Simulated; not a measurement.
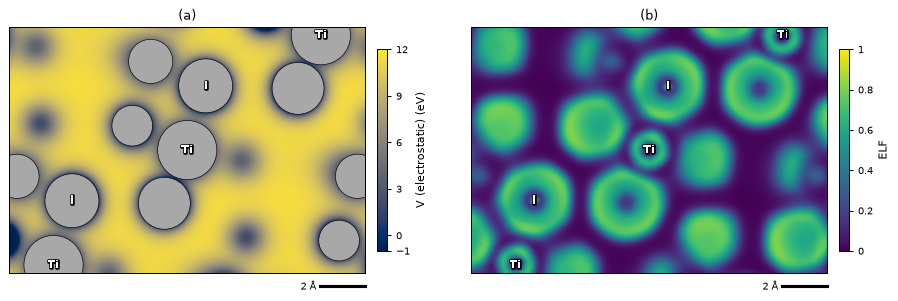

Figure. TiI4. (a) electrostatic potential energy of an electron; (b) ELF on the (111) plane of the conventional cell. Grey discs cover the atomic cores in the potential map.

Space group C2/c; the program warned that a starting moment wasn't kept; spin-polarised, but the moments vanished.

Computed with DFT PBE, scalar-relativistic, plane waves, PAW.

```
CELL_PARAMETERS angstrom
13.21800 0.00000 0.00000
0.00000 8.07500 0.00000
-0.07781 0.00000 6.85856
ATOMIC_POSITIONS crystal
Ti 0.00000 0.33920 0.25000
Ti 0.50000 0.83920 0.25000
Ti 0.00000 0.66080 0.75000
Ti 0.50000 0.16080 0.75000
I 0.12599 0.13170 0.39770
I 0.62599 0.63170 0.39770
I 0.37401 0.63170 0.10230
I 0.87401 0.13170 0.10230
I 0.37401 0.36830 0.60230
I 0.87401 0.86830 0.60230
I 0.12599 0.86830 0.89770
I 0.62599 0.36830 0.89770
I 0.38341 0.11232 0.07558
I 0.88341 0.61232 0.07558
I 0.11659 0.61232 0.42442
I 0.61659 0.11232 0.42442
I 0.11659 0.38768 0.92442
I 0.61659 0.88768 0.92442
I 0.38341 0.88768 0.57558
I 0.88341 0.38768 0.57558
```

### What do the fields say about this system?

Atoms in the plane: Ti and I.
Atoms just off the plane (Ti, 0.9 Å away and I, 0.3 Å away) can leave unmarked features too.
Ti–I (2.94 Å): the ELF peaks at about 0.80 in the valence shell of I, 1.3 Å from its nucleus, and is about 0.65 at the midpoint.
The features right at Ti lie inside the PAW spheres, where the map follows smoothed inner orbitals and isn't to be read closely.
Outside the cores the potential energy rises away from the atoms and is highest about 2.6 Å from the nearest atoms; its zero is arbitrary.

### Does the calculation give a band gap?

It is gapped, with a Kohn–Sham gap of 0.91 eV on the k-point mesh (the band edges may lie off the mesh, which would make the gap smaller).

Time and hardware: the PBE single point behind this (10 atoms in its input) took 1.8 min on 2 threads of Arm Neoverse V1, with a peak memory of 1.5 GiB. The command was `dft run input.yaml --threads 2 --pin off --max-ram 5120MiB --backend cpu --events-out ev --progress --plain --runs-dir out`. The host was shared with other jobs. The program was a development build.
